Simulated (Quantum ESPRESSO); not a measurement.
**Band-structure run of RbRe$_{3}$ (part 1 of 2)**

RbRe$_{3}$ (Im-3m, 4 atoms in the cell), computed with Kohn-Sham DFT of a periodic cell, vdW-DF, PseudoDojo 0.4.1 SR PBE standard, no spin polarisation (Quantum ESPRESSO 7.5).

The structure was built on a prototype by a generator; it need not be a known phase.

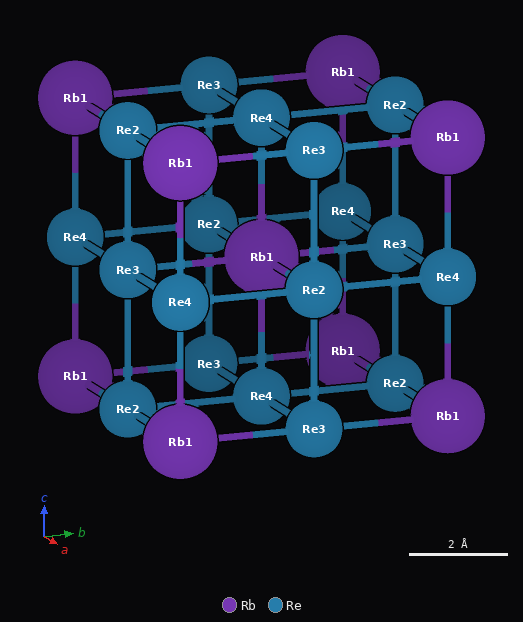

Figure 1. The structure (ball-and-stick view of the cell 2 times as large as that of the calculation, set on its symmetry axes, seen slightly off an axis; atoms are numbered from 1 in the order of the input). An atom can appear more than once, as a periodic image. Near neighbours in the periodic cell (some may lie outside the picture): Rb has 6 Re at 2.95 Å; Re has 2 Rb at 2.95 Å and 4 Re at 2.95 Å.

Input file
```
&CONTROL
  calculation = 'scf'
  prefix = 'pwscf'
  outdir = './tmp'
  pseudo_dir = './pseudo'
  tprnfor = .true.
  tstress = .true.
  disk_io = 'low'
/
&SYSTEM
  ibrav = 0
  nat = 4
  ntyp = 2
  ecutwfc = 72
  nbnd = 37
  input_dft = 'vdw-df'
  occupations = 'smearing'
  smearing = 'mv'
  degauss = 0.01469973
/
&ELECTRONS
  conv_thr = 8d-10
  electron_maxstep = 120
  mixing_beta = 0.5
/
ATOMIC_SPECIES
Rb    85.4678 Rb.upf
Re   186.2070 Re.upf
CELL_PARAMETERS angstrom
  -2.9464220700    2.9464220700    2.9464220700
   2.9464220700   -2.9464220700    2.9464220700
   2.9464220700    2.9464220700   -2.9464220700
ATOMIC_POSITIONS angstrom
Rb     0.0000000000    0.0000000000    0.0000000000
Re     2.9464220700    0.0000000000    0.0000000000
Re     0.0000000000    2.9464220700    0.0000000000
Re     0.0000000000    0.0000000000    2.9464220700
K_POINTS automatic
7 7 7 0 0 0
```

File bands.in
```
&CONTROL
  calculation = 'bands'
  prefix = 'pwscf'
  outdir = './tmp'
  pseudo_dir = './pseudo'
  disk_io = 'low'
  verbosity = 'high'
/
&SYSTEM
  ibrav = 0
  nat = 4
  ntyp = 2
  ecutwfc = 72
  nbnd = 37
  input_dft = 'vdw-df'
  occupations = 'smearing'
  smearing = 'mv'
  degauss = 0.01469973
/
&ELECTRONS
  conv_thr = 1d-08
  electron_maxstep = 120
  mixing_beta = 0.5
  diago_full_acc = .true.
/
ATOMIC_SPECIES
Rb    85.4678 Rb.upf
Re   186.2070 Re.upf
CELL_PARAMETERS angstrom
  -2.9464220700    2.9464220700    2.9464220700
   2.9464220700   -2.9464220700    2.9464220700
   2.9464220700    2.9464220700   -2.9464220700
ATOMIC_POSITIONS angstrom
Rb     0.0000000000    0.0000000000    0.0000000000
Re     2.9464220700    0.0000000000    0.0000000000
Re     0.0000000000    2.9464220700    0.0000000000
Re     0.0000000000    0.0000000000    2.9464220700
K_POINTS crystal
60
 0.0000000000  0.0000000000  0.0000000000 1
 0.0416666667 -0.0416666667  0.0416666667 1
 0.0833333333 -0.0833333333  0.0833333333 1
 0.1250000000 -0.1250000000  0.1250000000 1
 0.1666666667 -0.1666666667  0.1666666667 1
 0.2083333333 -0.2083333333  0.2083333333 1
 0.2500000000 -0.2500000000  0.2500000000 1
 0.2916666667 -0.2916666667  0.2916666667 1
 0.3333333333 -0.3333333333  0.3333333333 1
 0.3750000000 -0.3750000000  0.3750000000 1
 0.4166666667 -0.4166666667  0.4166666667 1
 0.4583333333 -0.4583333333  0.4583333333 1
 0.5000000000 -0.5000000000  0.5000000000 1
 0.4375000000 -0.4375000000  0.5000000000 1
 0.3750000000 -0.3750000000  0.5000000000 1
 0.3125000000 -0.3125000000  0.5000000000 1
 0.2500000000 -0.2500000000  0.5000000000 1
 0.1875000000 -0.1875000000  0.5000000000 1
 0.1250000000 -0.1250000000  0.5000000000 1
 0.0625000000 -0.0625000000  0.5000000000 1
 0.0000000000  0.0000000000  0.5000000000 1
 0.0000000000  0.0000000000  0.4444444444 1
 0.0000000000  0.0000000000  0.3888888889 1
 0.0000000000  0.0000000000  0.3333333333 1
 0.0000000000  0.0000000000  0.2777777778 1
 0.0000000000  0.0000000000  0.2222222222 1
 0.0000000000  0.0000000000  0.1666666667 1
 0.0000000000  0.0000000000  0.1111111111 1
 0.0000000000  0.0000000000  0.0555555556 1
 0.0000000000  0.0000000000  0.0000000000 1
 0.0227272727  0.0227272727  0.0227272727 1
 0.0454545455  0.0454545455  0.0454545455 1
 0.0681818182  0.0681818182  0.0681818182 1
 0.0909090909  0.0909090909  0.0909090909 1
 0.1136363636  0.1136363636  0.1136363636 1
 0.1363636364  0.1363636364  0.1363636364 1
 0.1590909091  0.1590909091  0.1590909091 1
 0.1818181818  0.1818181818  0.1818181818 1
 0.2045454545  0.2045454545  0.2045454545 1
 0.2272727273  0.2272727273  0.2272727273 1
 0.2500000000  0.2500000000  0.2500000000 1
 0.2708333333  0.1875000000  0.2708333333 1
 0.2916666667  0.1250000000  0.2916666667 1
 0.3125000000  0.0625000000  0.3125000000 1
 0.3333333333  0.0000000000  0.3333333333 1
 0.3541666667 -0.0625000000  0.3541666667 1
 0.3750000000 -0.1250000000  0.3750000000 1
 0.3958333333 -0.1875000000  0.3958333333 1
 0.4166666667 -0.2500000000  0.4166666667 1
 0.4375000000 -0.3125000000  0.4375000000 1
 0.4583333333 -0.3750000000  0.4583333333 1
 0.4791666667 -0.4375000000  0.4791666667 1
 0.5000000000 -0.5000000000  0.5000000000 1
 0.2500000000  0.2500000000  0.2500000000 1
 0.2083333333  0.2083333333  0.2916666667 1
 0.1666666667  0.1666666667  0.3333333333 1
 0.1250000000  0.1250000000  0.3750000000 1
 0.0833333333  0.0833333333  0.4166666667 1
 0.0416666667  0.0416666667  0.4583333333 1
 0.0000000000  0.0000000000  0.5000000000 1
```

Hardware: 1 thread of Intel Xeon @ 2.50GHz (Skylake/Cascade Lake), 16 GiB of memory available, shared host.

Run as:
```bash
OMP_NUM_THREADS=1 pw.x -in pw.in > pw.out
OMP_NUM_THREADS=1 pw.x -in bands.in > bands.out
```

The program's output
```
This program is part of the open-source Quantum ESPRESSO suite
     for quantum simulation of materials; please cite
         "P. Giannozzi et al., J. Phys.:Condens. Matter 21 395502 (2009);
         "P. Giannozzi et al., J. Phys.:Condens. Matter 29 465901 (2017);
         "P. Giannozzi et al., J. Chem. Phys. 152 154105 (2020);
          URL
     in publications or presentations arising from this work. More details at

     IMPORTANT: XC functional enforced from input :
     Exchange-correlation= VDW-DF
                           (   1   4   4   0   1   0   0)
     Any further DFT definition will be discarded
     Please, verify this is what you really want

     Message from routine setup:
     using ibrav=0 with symmetry is DISCOURAGED, use correct ibrav instead

     G-vector sticks info
     --------------------
     sticks:   dense  smooth     PW     G-vecs:    dense   smooth      PW
     Sum        2009    2009    561                56903    56903    8583

     Using Slab Decomposition

     bravais-lattice index     =            0
     lattice parameter (alat)  =       9.6439  a.u.
     unit-cell volume          =     690.4647 (a.u.)^3
     number of atoms/cell      =            4
     number of atomic types    =            2
     number of electrons       =        54.00
     number of Kohn-Sham states=           37
     kinetic-energy cutoff     =      72.0000  Ry
     charge density cutoff     =     288.0000  Ry
     scf convergence threshold =      8.0E-10
     mixing beta               =       0.5000
     number of iterations used =            8  plain     mixing
     Exchange-correlation= VDW-DF
                           (   1   4   4   0   1   0   0)

     celldm(1)=   9.643939  celldm(2)=   0.000000  celldm(3)=   0.000000
     celldm(4)=   0.000000  celldm(5)=   0.000000  celldm(6)=   0.000000

     crystal axes: (cart. coord. in units of alat)
               a(1) = (  -0.577350   0.577350   0.577350 )
               a(2) = (   0.577350  -0.577350   0.577350 )
               a(3) = (   0.577350   0.577350  -0.577350 )

     reciprocal axes: (cart. coord. in units 2 pi/alat)
               b(1) = ( -0.000000  0.866025  0.866025 )
               b(2) = (  0.866025 -0.000000  0.866025 )
               b(3) = (  0.866025  0.866025  0.000000 )

     PseudoPot. # 1 for Rb read from file:
     Rb.upf
     Pseudo is Norm-conserving + core correction, Zval =  9.0
     Generated using ONCVPSP code by D. R. Hamann
     Using radial grid of 2308 points,  6 beta functions with:
                l(1) =   0
                l(2) =   0
                l(3) =   1
                l(4) =   1
                l(5) =   2
                l(6) =   2

     PseudoPot. # 2 for Re read from file:
     Re.upf
     Pseudo is Norm-conserving + core correction, Zval = 15.0
     Generated using ONCVPSP code by D. R. Hamann
     Using radial grid of 1378 points,  8 beta functions with:
                l(1) =   0
                l(2) =   0
                l(3) =   1
                l(4) =   1
                l(5) =   2
                l(6) =   2
                l(7) =   3
                l(8) =   3

     atomic species   valence    mass     pseudopotential
     Rb                9.00    85.46780     Rb( 1.00)
     Re               15.00   186.20700     Re( 1.00)

     48 Sym. Ops., with inversion, found

   Cartesian axes

     site n.     atom                  positions (alat units)
         1        Rb     tau(   1) = (   0.0000000   0.0000000   0.0000000  )
         2        Re     tau(   2) = (   0.5773503   0.0000000   0.0000000  )
         3        Re     tau(   3) = (   0.0000000   0.5773503   0.0000000  )
         4        Re     tau(   4) = (   0.0000000   0.0000000   0.5773503  )

     number of k points=    20  Marzari-Vanderbilt smearing, width (Ry)=  0.0147
                       cart. coord. in units 2pi/alat
        k(    1) = (   0.0000000   0.0000000   0.0000000), wk =   0.0058309
        k(    2) = (   0.1237179   0.1237179   0.0000000), wk =   0.0699708
        k(    3) = (   0.2474358   0.2474358   0.0000000), wk =   0.0699708
        k(    4) = (   0.3711537   0.3711537   0.0000000), wk =   0.0699708
        k(    5) = (   0.2474358   0.1237179   0.1237179), wk =   0.1399417
        k(    6) = (   0.3711537   0.2474358   0.1237179), wk =   0.2798834
        k(    7) = (   0.4948717   0.3711537   0.1237179), wk =   0.1399417
        k(    8) = (   0.4948717   0.2474358   0.2474358), wk =   0.1399417
        k(    9) = (   0.2474358   0.2474358   0.2474358), wk =   0.0466472
        k(   10) = (   0.3711537   0.3711537   0.2474358), wk =   0.1399417
        k(   11) = (  -0.0000000  -0.0000000   0.2474358), wk =   0.0349854
        k(   12) = (   0.4948717   0.3711537   0.3711537), wk =   0.0466472
        k(   13) = (  -0.0000000  -0.1237179   0.3711537), wk =   0.1399417
        k(   14) = (  -0.0000000  -0.2474358   0.4948717), wk =   0.1399417
        k(   15) = (   0.1237179  -0.1237179   0.4948717), wk =   0.1399417
        k(   16) = (  -0.7423075  -0.2474358  -0.2474358), wk =   0.1399417
        k(   17) = (  -0.0000000  -0.0000000   0.4948717), wk =   0.0349854
        k(   18) = (  -0.0000000  -0.1237179   0.6185896), wk =   0.1399417
        k(   19) = (  -0.7423075  -0.1237179  -0.1237179), wk =   0.0466472
        k(   20) = (  -0.0000000  -0.0000000   0.7423075), wk =   0.0349854

     Dense  grid:    56903 G-vectors     FFT dimensions: (  54,  54,  54)

     Initial potential from superposition of free atoms

     starting charge      53.9743, renormalised to      54.0000

     %%%%%%%%%%%%%%%%%%%%%%%%%%%%%%%%%%%%%%%%%%%%%%%%%%%%%%%%%%%%%%%%%%%%%%%%
     %                                                                      %
     % You are using vdW-DF, which was implemented by the Thonhauser group. %
     % Please cite the following two papers that made this development      %
     % possible and the two reviews that describe the various versions:     %
     %                                                                      %
     %   T. Thonhauser et al., PRL 115, 136402 (2015).                      %
     %   T. Thonhauser et al., PRB 76, 125112 (2007).                       %
     %   K. Berland et al., Rep. Prog. Phys. 78, 066501 (2015).             %
     %   D.C. Langreth et al., J. Phys.: Condens. Matter 21, 084203 (2009). %
     %                                                                      %
     % If you are calculating stress with vdW-DF, please also cite:         %
     %                                                                      %
     %   R. Sabatini et al., J. Phys.: Condens. Matter 24, 424209 (2012).   %
     %                                                                      %
     %%%%%%%%%%%%%%%%%%%%%%%%%%%%%%%%%%%%%%%%%%%%%%%%%%%%%%%%%%%%%%%%%%%%%%%%

     %%%%%%%%%%%%%%%%%%%%%%%%%%%%%%%%%%%%%%%%%%%%%%%%%%%%%%%%%%%%%%%%%%%%%%%%
     %                                                                      %
     %  vdW-DF NEWS:                                                        %
     %                                                                      %
     %  * vdW-DF3 is now available. DOI: 10.1021/acs.jctc.0c00471           %
     %    use with input_dft = 'vdW-DF3-opt1' or 'vdW-DF3-opt2'             %
     %                                                                      %
     %  * Unscreened and range-separated hybrid vdW-DF-cx functionals       %
     %    DOI: 10.1063/1.4986522 and 10.1088/1361-648X/ac2ad2               %
     %    use with input_dft = 'vdW-DF-cx0'    and 'vdW-DF-ahcx'            %
     %  * Unscreened and range-separated hybrid vdW-DF2-b86r functionals    %
     %    DOI: 10.1063/1.4986522 and DOI: 10.1103/PhysRevX.12.041003        %
     %    use with input_dft = 'vdW-DF2-br0' and 'vdW-DF2-ahbr'             %
     %                                                                      %
     %%%%%%%%%%%%%%%%%%%%%%%%%%%%%%%%%%%%%%%%%%%%%%%%%%%%%%%%%%%%%%%%%%%%%%%%

     Starting wfcs are   35 randomized atomic wfcs +    2 random wfcs

     Self-consistent Calculation

     iteration #  1     ecut=    72.00 Ry     beta= 0.50
     Davidson diagonalization with overlap
     ethr =  1.00E-02,  avg # of iterations =  3.2

     Threshold (ethr) on eigenvalues was too large:
     Diagonalizing with lowered threshold

     Davidson diagonalization with overlap
     ethr =  6.87E-05,  avg # of iterations =  4.8

     total energy              =    -575.77369716 Ry
     estimated scf accuracy    <       0.03831087 Ry

     iteration #  2     ecut=    72.00 Ry     beta= 0.50
     Davidson diagonalization with overlap
     ethr =  7.09E-05,  avg # of iterations =  2.3

     total energy              =    -575.77986257 Ry
     estimated scf accuracy    <       0.00520184 Ry

     iteration #  3     ecut=    72.00 Ry     beta= 0.50
     Davidson diagonalization with overlap
     ethr =  9.63E-06,  avg # of iterations =  2.5

     total energy              =    -575.78050273 Ry
     estimated scf accuracy    <       0.00092115 Ry
```

Run time: the vdW-DF band structure behind this (4 atoms in its input) took 6.9 min (wall time) on one thread of Intel Xeon Platinum 8259CL (Skylake/Cascade Lake). The machine was shared with other jobs.
